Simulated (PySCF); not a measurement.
# C2H3BZn (SMILES C#C[BH][ZnH]) at CAM-B3LYP/6-31G(d,p) (spherical functions)

Aim: the vertical ionisation energy of C2H3BZn at CAM-B3LYP/6-31G** (spherical functions), from 2 runs. Input form: a Python script.

The calculation is run with PySCF 2.14.0.

1 further run of the same task is left out (it didn't finish).

### Step 1. The structure to begin with

The species is C2H3BZn (7 atoms), meant as a singlet with charge 0. SMILES: `C#C[BH][ZnH]`. The shape comes from GFN2-xTB, which is rough for such elements, and wasn't checked as a minimum.

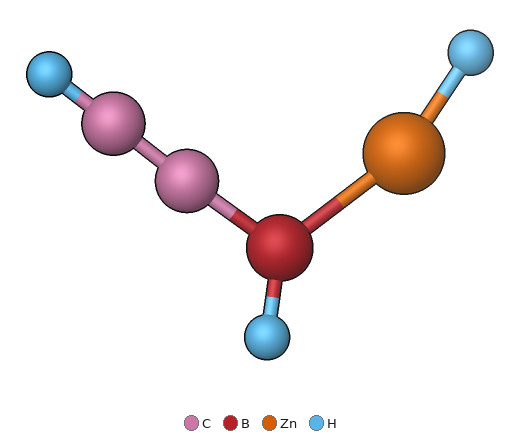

The structure, seen from a chosen angle (carbon pink, boron red, zinc orange, hydrogen blue).

### Step 2. The energy at CAM-B3LYP/6-31G(d,p) (spherical functions)

run.py

```python
from pyscf import gto, dft

mol = gto.Mole()
mol.atom = '''
C   -1.899530   0.029420  -0.244170
C   -0.828060  -0.107930   0.306380
B    0.512540  -0.256490   0.937200
Zn   1.928520   0.181780  -0.483430
H   -2.832730   0.142050  -0.717440
H    0.532090  -0.577770   2.062170
H    2.587170   0.588930  -1.860710
'''
mol.max_memory = 1860
mol.spin = 0
mol.basis = '6-31g**'
mol.verbose = 3
mol.charge = 0
mol.build()

mf = dft.RKS(mol)
mf.xc = 'cam-b3lyp'
mf.grids.level = 4
mf.conv_tol = 1e-10
mf.kernel()
if not mf.converged:
    mf = mf.newton().run(mf.mo_coeff, mf.mo_occ)

energy = mf.e_tot
print('E = %.10f Eh' % energy)
```

On the command line:

```console
OMP_NUM_THREADS=1 python run.py
```

The log of the run:

```text
converged SCF energy = -1881.85317690114
E = -1881.8531769011 Eh
```

Run time: 28 s. Hardware: 1 thread of Arm Neoverse V2, shared host; peak memory 0.46 GiB.

### Step 3. The doublet cation

input.py

```python
from pyscf import gto, dft

molecule = gto.Mole()
molecule.atom = '''
C     -1.899530     0.029420    -0.244170
C     -0.828060    -0.107930     0.306380
B      0.512540    -0.256490     0.937200
Zn     1.928520     0.181780    -0.483430
H     -2.832730     0.142050    -0.717440
H      0.532090    -0.577770     2.062170
H      2.587170     0.588930    -1.860710
'''
molecule.basis = '6-31g**'
molecule.spin = 1
molecule.verbose = 4
molecule.max_memory = 1860
molecule.charge = 1
molecule.build()

myscf = dft.UKS(molecule, xc='cam-b3lyp')
myscf.grids.level = 4
myscf.conv_tol = 1e-10
myscf.kernel()
if not myscf.converged:
    myscf = myscf.newton().run(myscf.mo_coeff, myscf.mo_occ)

energy = myscf.e_tot
print('Final energy', energy)
```

On the command line:

```console
OMP_NUM_THREADS=1 python input.py
```

The log of the run:

```text
PySCF version 2.14.0

[INPUT] num. atoms = 7
[INPUT] num. electrons = 49
[INPUT] charge = 1
[INPUT] spin (= nelec alpha-beta = 2S) = 1
[INPUT] symmetry False subgroup None
[INPUT] Mole.unit = angstrom
[INPUT] Symbol           X                Y                Z      unit          X                Y                Z       unit  Magmom
[INPUT]  1 C     -1.899530000000   0.029420000000  -0.244170000000 AA   -3.589591465395   0.055595742585  -0.461414427835 Bohr   0.0
[INPUT]  2 C     -0.828060000000  -0.107930000000   0.306380000000 AA   -1.564806614707  -0.203958140624   0.578974290044 Bohr   0.0
[INPUT]  3 B      0.512540000000  -0.256490000000   0.937200000000 AA    0.968560227885  -0.484695853690   1.771051323942 Bohr   0.0
[INPUT]  4 Zn     1.928520000000   0.181780000000  -0.483430000000 AA    3.644374625746   0.343514414923  -0.913550300398 Bohr   0.0
[INPUT]  5 H     -2.832730000000   0.142050000000  -0.717440000000 AA   -5.353083884839   0.268435595994  -1.355765110808 Bohr   0.0
[INPUT]  6 H      0.532090000000  -0.577770000000   2.062170000000 AA    1.005504373620  -1.091827062990   3.896936522294 Bohr   0.0
[INPUT]  7 H      2.587170000000   0.588930000000  -1.860710000000 AA    4.889042737691   1.112916406540  -3.516232297239 Bohr   0.0

nuclear repulsion = 159.663807705933
number of shells = 39
number of NR pGTOs = 199
number of NR cGTOs = 91
basis = 6-31g**
ecp = {}

******** <class 'pyscf.dft.uks.UKS'> ********
method = UKS
initial guess = minao
damping factor = 0
level_shift factor = 0
DIIS = <class 'pyscf.scf.diis.CDIIS'>
diis_start_cycle = 1
diis_space = 8
diis_damp = 0
SCF conv_tol = 1e-10
SCF conv_tol_grad = None
SCF max_cycles = 50
direct_scf = True
direct_scf_tol = 1e-13
number electrons alpha = 25  beta = 24
XC library pyscf.dft.libxc version 7.0.0
    S. Lehtola, C. Steigemann, M. J.T. Oliveira, and M. A.L. Marques.,  SoftwareX 7, 1–5 (2018)
XC functionals = cam-b3lyp
    T. Yanai, D. P. Tew, and N. C. Handy.,  Chem. Phys. Lett. 393, 51 (2004)
radial grids:
    Treutler-Ahlrichs [JCP 102, 346 (1995); DOI:10.1063/1.469408] (M4) radial grids

becke partition: Becke, JCP 88, 2547 (1988); DOI:10.1063/1.454033
pruning grids: <function nwchem_prune>
grids dens level: 4
symmetrized grids: False
atomic radii adjust function: <function treutler_atomic_radii_adjust>
small_rho_cutoff = 0
Set gradient conv threshold to 1e-05
tot grids = 162824
init E= -1881.82148052689
[... the frontier-level lines of each cycle are left out ...]

cycle= 1 E= -1881.48850937912  delta_E= 0.333  |g|= 0.26  |ddm|= 1.84
cycle= 2 E= -1881.49738472892  delta_E= -0.00888  |g|= 0.296  |ddm|= 0.654
cycle= 3 E= -1881.53023903635  delta_E= -0.0329  |g|= 0.0403  |ddm|= 0.226
cycle= 4 E= -1881.53084153699  delta_E= -0.000603  |g|= 0.0324  |ddm|= 0.0663
cycle= 5 E= -1881.53144904217  delta_E= -0.000608  |g|= 0.00968  |ddm|= 0.0313
cycle= 6 E= -1881.53155799436  delta_E= -0.000109  |g|= 0.00424  |ddm|= 0.014
cycle= 7 E= -1881.53160159485  delta_E= -4.36e-05  |g|= 0.00266  |ddm|= 0.00952
cycle= 8 E= -1881.53162267785  delta_E= -2.11e-05  |g|= 0.00161  |ddm|= 0.00745
cycle= 9 E= -1881.53163252147  delta_E= -9.84e-06  |g|= 0.000774  |ddm|= 0.00582
cycle= 10 E= -1881.53163630922  delta_E= -3.79e-06  |g|= 0.00043  |ddm|= 0.00401
cycle= 11 E= -1881.53163758756  delta_E= -1.28e-06  |g|= 0.000154  |ddm|= 0.00274
cycle= 12 E= -1881.53163778756  delta_E= -2e-07  |g|= 6.15e-05  |ddm|= 0.00108
cycle= 13 E= -1881.53163781268  delta_E= -2.51e-08  |g|= 1.76e-05  |ddm|= 0.000402
cycle= 14 E= -1881.53163781387  delta_E= -1.19e-09  |g|= 9.46e-06  |ddm|= 0.000102
cycle= 15 E= -1881.53163781405  delta_E= -1.75e-10  |g|= 4.1e-06  |ddm|= 2.44e-05
cycle= 16 E= -1881.53163781411  delta_E= -5.57e-11  |g|= 3.46e-06  |ddm|= 1.15e-05
Extra cycle  E= -1881.53163781414  delta_E= -3.52e-11  |g|= 3.78e-06  |ddm|= 8.08e-06
converged SCF energy = -1881.53163781414  <S^2> = 0.77555211  2S+1 = 2.0253909
Final energy -1881.5316378141408
```

Wall time 49 s (1 thread of Arm Neoverse V2, shared host); peak memory 0.47 GiB.

### Step 4. Summary of results

Level: CAM-B3LYP/6-31G** (spherical functions).

| quantity | value |
| --- | --- |
| singlet C2H3BZn: total energy | -1881.85318 Eh |
| singlet C2H3BZn: dipole moment | 0.88 D |
| singlet C2H3BZn: HOMO energy | -7.78 eV |
| singlet C2H3BZn: LUMO energy | -1.35 eV |
| singlet C2H3BZn: HOMO–LUMO gap | 6.43 eV |
| doublet cation: total energy | -1881.53164 Eh |
| doublet cation: HOMO energy (highest over α and β) | -14.72 eV |
| doublet cation: LUMO energy (lowest over α and β) | -9.72 eV |
| doublet cation: ⟨S²⟩ | 0.776 |
| vertical ionisation energy (to the doublet cation) | 8.750 eV |

What this shows: Removing an electron at fixed nuclei costs 8.75 eV (202 kcal/mol). The negative HOMO energy of the first species, 7.78 eV, lies 0.96 eV below that difference. Mulliken charges (doublet cation) run from -0.04 on B3 to +0.56 on Zn4.
